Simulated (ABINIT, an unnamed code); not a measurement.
## NaHO (Cmcm): G0W0 with ABINIT, start to end

Wanted: ground state, empty states, screening and self-energy for NaHO (Cmcm).

Program: ABINIT 10.8.3. Level of theory: LDA and many-body steps on it, plane waves. Results are calculated unless marked as measured.

## (1) The structure

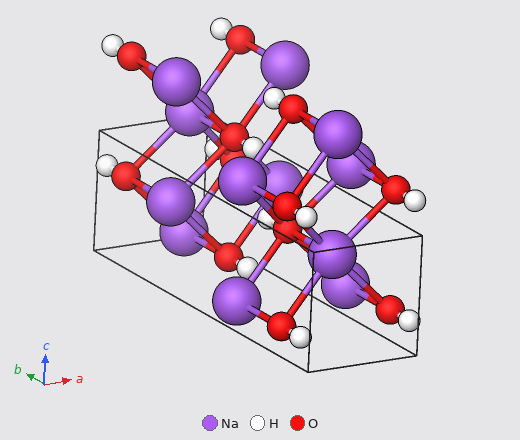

The cell as given, slightly off an axis (sodium purple, hydrogen white, oxygen red). 1×1×2 cells are drawn. This picture shows the conventional cell, with its axes. Some periodic images of atoms are drawn too.

The cell and positions are those that the Materials Project relaxed with its own functionals (PBE, PBE+U or r2SCAN), kept fixed.

## (2) Ground state

This step: ABINIT 10.8.3; DFT, LDA, plane waves, norm-conserving pseudopotentials.

The ground-state density comes first.

Contents of run.abi:

```
acell 3*1.0 Angstrom
rprim 
  1.684293693600 -5.451258420600 0.000000000000
  1.684293693600 5.451258420600 0.000000000000
  0.000000000000 0.000000000000 3.353144600000
ntypat 3
znucl 11 1 8
natom 6
typat 1 1 2 2 3 3
xred 
  0.339311000000 0.660689000000 0.250000000000
  0.660689000000 0.339311000000 0.750000000000
  0.041956340000 0.958043660000 0.250000000000
  0.958043660000 0.041956340000 0.750000000000
  0.869525650000 0.130474350000 0.750000000000
  0.130474350000 0.869525650000 0.250000000000
pp_dirpath "pseudos"
pseudos "Na.upf, H.upf, O.upf"
ecut 38
ngkpt 6 6 6
nshiftk 1
shiftk 0 0 0
kptopt 1
chksymbreak 0
nband 23
occopt 1
tolvrs 1e-10
nstep 60
prtwf 0
optforces 0
optstress 0
indata_prefix "in"
outdata_prefix "out"
tmpdata_prefix "tmp"
```

Started as:

```sh
OMP_NUM_THREADS=1 mpirun -n 8 abinit run.abi > log
```

Numbers of over 12 decimals in the logs are rounded to 6 here.

The log of the run:

```text
.Version 10.8.3 of ABINIT. v10.8.2 released Aug 2026.

 Symmetries : space group Cm c m (# 63); Bravais oC (1-face-center ortho.)
================================================================================
 Values of the parameters that define the memory need of the present run
     intxc =       0    ionmov =       0      iscf =       7    lmnmax =       5
     lnmax =       5     mgfft =      60  mpssoang =       3    mqgrid =    3001
     natom =       6  nloc_mem =       1    nspden =       1   nspinor =       1
    nsppol =       1      nsym =       8    n1xccc =    2501    ntypat =       3
    occopt =       1   xclevel =       1
-    mband =          23        mffmem =           1         mkmem =           7
       mpw =        4672          nfft =      129600          nkpt =          52
================================================================================
  Rough estimation (10% accuracy) of disk space for files :
================================================================================

--------------------------------------------------------------------------------
------------- Echo of variables that govern the present computation ------------
--------------------------------------------------------------------------------
 -outvars: echo values of preprocessed input variables --------
            acell      1.8897261259E+00  1.8897261259E+00  1.8897261259E+00 Bohr

      chksymbreak           0
             ecut      3.80000000E+01 Hartree
-          fftalg         312

              ixc       -1012
              kpt      0.00000000E+00  0.00000000E+00  0.00000000E+00
                       1.66666667E-01  0.00000000E+00  0.00000000E+00
                       3.33333333E-01  0.00000000E+00  0.00000000E+00
                       5.00000000E-01  0.00000000E+00  0.00000000E+00
                       1.66666667E-01  1.66666667E-01  0.00000000E+00
                       3.33333333E-01  1.66666667E-01  0.00000000E+00
                       5.00000000E-01  1.66666667E-01  0.00000000E+00
                      -3.33333333E-01  1.66666667E-01  0.00000000E+00
                      -1.66666667E-01  1.66666667E-01  0.00000000E+00
   [... 39 further rows ...]
                       3.33333333E-01  3.33333333E-01  5.00000000E-01
                       5.00000000E-01  3.33333333E-01  5.00000000E-01
                       outvar_i_n : Printing only first  50 k-points.
         kptrlatt        6    0    0      0    6    0      0    0    6
          kptrlen      3.80191497E+01
P           mkmem           7
            natom           6
            nband          23
            ngfft          60      60      36
             nkpt          52
            nstep          60
             nsym           8
           ntypat           3
              occ      2.000000  2.000000  2.000000  2.000000  2.000000  2.000000
                       2.000000  2.000000  2.000000  2.000000  2.000000  2.000000
                       2.000000  2.000000  2.000000  2.000000  0.000000  0.000000
                       0.000000  0.000000  0.000000  0.000000  0.000000
        optforces           0
        optstress           0
            prtwf           0
            rprim      1.6842936936E+00 -5.4512584206E+00  0.0000000000E+00
[...]
spgroup          63

           tolvrs      1.00000000E-10

             xred      3.3931100000E-01  6.6068900000E-01  2.5000000000E-01
[...]
znucl       11.00000    1.00000    8.00000

================================================================================

 chkinp: Checking input parameters for consistency.

================================================================================
== DATASET  1 ==================================================================
-   mpi_nproc: 8, omp_nthreads: 1 (-1 if OMP is not activated)

--- !DatasetInfo
iteration_state: {dtset: 1, }
dimensions: {natom: 6, nkpt: 52, mband: 23, nsppol: 1, nspinor: 1, nspden: 1, mpw: 4672, }
cutoff_energies: {ecut:  38.0, pawecutdg:  -1.0, }
electrons: {nelect:   3.20000000E+01, charge:   0.00000000E+00, occopt:   1.00000000E+00, tsmear:   1.00000000E-02, }

 Real(R)+Recip(G) space primitive vectors, cartesian coordinates (Bohr,Bohr^-1):
 R(1)=  3.1828538-10.3013855  0.0000000  G(1)=  0.1570917 -0.0485372  0.0000000
 R(2)=  3.1828538 10.3013855  0.0000000  G(2)=  0.1570917  0.0485372  0.0000000
 R(3)=  0.0000000  0.0000000  6.3365250  G(3)=  0.0000000  0.0000000  0.1578152
 Unit cell volume ucvol=  4.1552147E+02 bohr^3
 Angles (23,13,12)=  9.00000000E+01  9.00000000E+01  1.45660487E+02 degrees

 getcut: wavevector=  0.0000  0.0000  0.0000  ngfft=  60  60  36
         ecut(hartree)=     38.000   => boxcut(ratio)=   2.00558

--- Pseudopotential description ------------------------------------------------
- Na Generated using ONCVPSP code by D. R. Hamann
- 11.00000   9.00000  180309                  znucl, zion, pspdat
12 -1012 1 -1 1968                            pspcod,pspxc,lmax,lloc,mmax
     nproj     2     2     0
  pspatm : epsatm=    9.37365322
         --- l  ekb(1:nproj) -->
[...]
pspatm: atomic psp has been read  and splines computed

- H Generated using ONCVPSP code by D. R. Hamann
-  1.00000   1.00000  180309                  znucl, zion, pspdat
12 -1012 1 -1 1180                            pspcod,pspxc,lmax,lloc,mmax
     nproj     2     1     0
  pspatm : epsatm=    0.35439867
         --- l  ekb(1:nproj) -->
[...]
1   -0.275071
 pspatm: atomic psp has been read  and splines computed

- O Generated using ONCVPSP code by D. R. Hamann
-  8.00000   6.00000  201201                  znucl, zion, pspdat
12 -1012 2 -1 926                             pspcod,pspxc,lmax,lloc,mmax
     nproj     2     2     1
  pspatm : epsatm=    6.27558587
         --- l  ekb(1:nproj) -->
[...]
2   -1.033686
 pspatm: atomic psp has been read  and splines computed

   1.02423282E+03                                ecore*ucvol(ha*bohr**3)
--------------------------------------------------------------------------------

_setup2: Arith. and geom. avg. npw (full set) are    4648.736    4648.724

================================================================================

--- !BeginCycle
iteration_state: {dtset: 1, }
solver: {iscf: 7, nstep: 60, nline: 4, wfoptalg: 0, }
tolerances: {tolvrs: 1.00E-10, }

     iter   Etot(hartree)      deltaE(h)  residm     vres2
 ETOT  1  -125.16478909220    -1.252E+02 7.914E-02 1.954E+03
 ETOT  2  -125.12283593172     4.195E-02 3.753E-03 1.757E+03
 ETOT  3  -125.51811450456    -3.953E-01 6.403E-03 9.315E+01
 ETOT  4  -125.52815657282    -1.004E-02 1.190E-02 4.733E+00
 ETOT  5  -125.52890888274    -7.523E-04 6.616E-04 4.844E-01
 ETOT  6  -125.52893003246    -2.115E-05 2.653E-04 9.920E-02
 ETOT  7  -125.52893854597    -8.514E-06 3.246E-04 2.554E-03
 ETOT  8  -125.52893879941    -2.534E-07 2.024E-04 2.102E-05
 ETOT  9  -125.52893880367    -4.261E-09 1.611E-04 8.400E-07
 ETOT 10  -125.52893880376    -8.812E-11 1.817E-04 7.435E-09
 ETOT 11  -125.52893880376     7.105E-13 1.149E-04 4.238E-10
 ETOT 12  -125.52893880376     0.000E+00 1.278E-04 4.768E-12

 At SCF step   12       vres2   =  4.77E-12 < tolvrs=  1.00E-10 =>converged.

--- !ResultsGS
iteration_state: {dtset: 1, }
comment   : Summary of ground state results
lattice_vectors:
- [  3.1828538, -10.3013855,   0.0000000, ]
- [  3.1828538,  10.3013855,   0.0000000, ]
- [  0.0000000,   0.0000000,   6.3365250, ]
lattice_lengths: [  10.78189,   10.78189,    6.33652, ]
lattice_angles: [ 90.000,  90.000, 145.660, ] # degrees, (23, 13, 12)
lattice_volume:   4.1552147E+02
convergence: {deltae:  0.000E+00, res2:  4.768E-12, residm:  1.278E-04, diffor:  0.000E+00, }
etotal    :  -1.25528939E+02
entropy   :   0.00000000E+00
fermie    :  -1.35398791E-02
cartesian_stress_tensor: null
pressure_GPa: null
xred      :
- [  3.3931E-01,   6.6069E-01,   2.5000E-01, Na]
- [  6.6069E-01,   3.3931E-01,   7.5000E-01, Na]
- [  4.1956E-02,   9.5804E-01,   2.5000E-01,  H]
- [  9.5804E-01,   4.1956E-02,   7.5000E-01,  H]
- [  8.6953E-01,   1.3047E-01,   7.5000E-01,  O]
- [  1.3047E-01,   8.6953E-01,   2.5000E-01,  O]
cartesian_forces: null
force_length_stats: {min: null, max: null, mean: null, }

 Integrated electronic density in atomic spheres:
 ------------------------------------------------
 Atom  Sphere_radius  Integrated_density
[...]
================================================================================

 ----iterations are completed or convergence reached----

 Mean square residual over all n,k,spin=   20.713E-08; max=  12.776E-05
 reduced coordinates (array xred) for    6 atoms
[...]
0.660689000000      0.339311000000      0.750000000000
       0.041956340000      0.958043660000      0.250000000000
       0.958043660000      0.041956340000      0.750000000000
       0.869525650000      0.130474350000      0.750000000000
       0.130474350000      0.869525650000      0.250000000000
 rms dE/dt=  0.0000E+00; max dE/dt=  0.0000E+00; dE/dt below (all hartree)
    1       0.000000000000      0.000000000000      0.000000000000
    2       0.000000000000      0.000000000000      0.000000000000
    3       0.000000000000      0.000000000000      0.000000000000
    4       0.000000000000      0.000000000000      0.000000000000
    5       0.000000000000      0.000000000000      0.000000000000
    6       0.000000000000      0.000000000000      0.000000000000

 cartesian coordinates (angstrom) at end:
    1      1.684294     1.751915     0.838286
    2      1.684294    -1.751915     2.514858
    3      1.684294     4.993829     0.838286
    4      1.684294    -4.993829     2.514858
    5      1.684294    -4.028760     2.514858
    6      1.684294     4.028760     0.838286
 length scales=  1.889726125908  1.889726125908  1.889726125908 bohr
              =  1.000000000000  1.000000000000  1.000000000000 angstroms
 prteigrs : about to open file out_EIG
 Fermi (or HOMO) energy (hartree) =  -0.01354   Average Vxc (hartree)=  -0.34845
 Eigenvalues (hartree) for nkpt=  52  k points:
 kpt#   1, nband= 23, wtk=  0.00463, kpt=  0.0000  0.0000  0.0000 (reduced coord)
  -1.78813   -1.78739   -0.78294   -0.77995   -0.77738   -0.77724   -0.77525   -0.77502
  -0.64358   -0.62114   -0.21350   -0.14728   -0.03129   -0.02320   -0.02102   -0.01354
   0.09306    0.30103    0.30655    0.38823    0.40396    0.50353    0.51504
 prteigrs : prtvol=0 or 1, do not print more k-points.

--- !EnergyTerms
iteration_state     : {dtset: 1, }
comment             : Components of total free energy in Hartree
kinetic             :  7.89400300646741E+01
hartree             :  4.46411728484025E+01
xc                  : -2.23769889147528E+01
Ewald energy        : -6.87722945758334E+01
psp_core            :  2.46493353509457E+00
local_psp           : -1.25097358936977E+02
non_local_psp       : -3.53284328243645E+01
total_energy        : -1.25528938803756E+02
total_energy_eV     : -3.41581643883713E+03
band_energy         : -2.00802949875918E+01

== END DATASET(S) ==============================================================
================================================================================

 -outvars: echo values of variables after computation  --------
           etotal     -1.2552893880E+02
            nband          23
             nkpt          52
          spgroup          63
 [... the other variables as echoed above ...]

 Calculation completed.
```

Wall time 20 s (8 MPI ranks of AMD EPYC 9R45, shared host); peak memory 0.83 GiB.

Numbers from this step:

```
total energy               : -3415.8164 eV
gap                        : 2.901 eV
k of the valence top       : 0, 0, 0
k of the conduction bottom : 0, 0, 0
least direct gap           : 2.901 eV
```

The gap is direct, at Γ.

(Part 1 of 3 ends here.)

[Paths, hosts, dates, memory and timing lines, banners, echoed tables and standing remarks are left out of the program output.]

[Logs are printed without paths, hosts, clocks, repeated set-up lines and the standing remarks that a program may print on its own settings, such as how far it seeks lower states.]

[Runs of the session that timed out or met a known fault of the program may be left out.]

[Hosts, paths, dates, database ids (printed as entryN), source tags and the programs' standing remarks are cut or masked in the printed files.]

[G0W0 gaps are taken among the corrected bands and points alone; a level outside them can change the order at an edge.]

[Where the unnamed code stands beside ABINIT at settings called matched, ABINIT's density can come from a denser mesh and the files from another edition; pairs whose starting gaps differed by over 0.03 eV were left out, so agreement reads better than it is.]
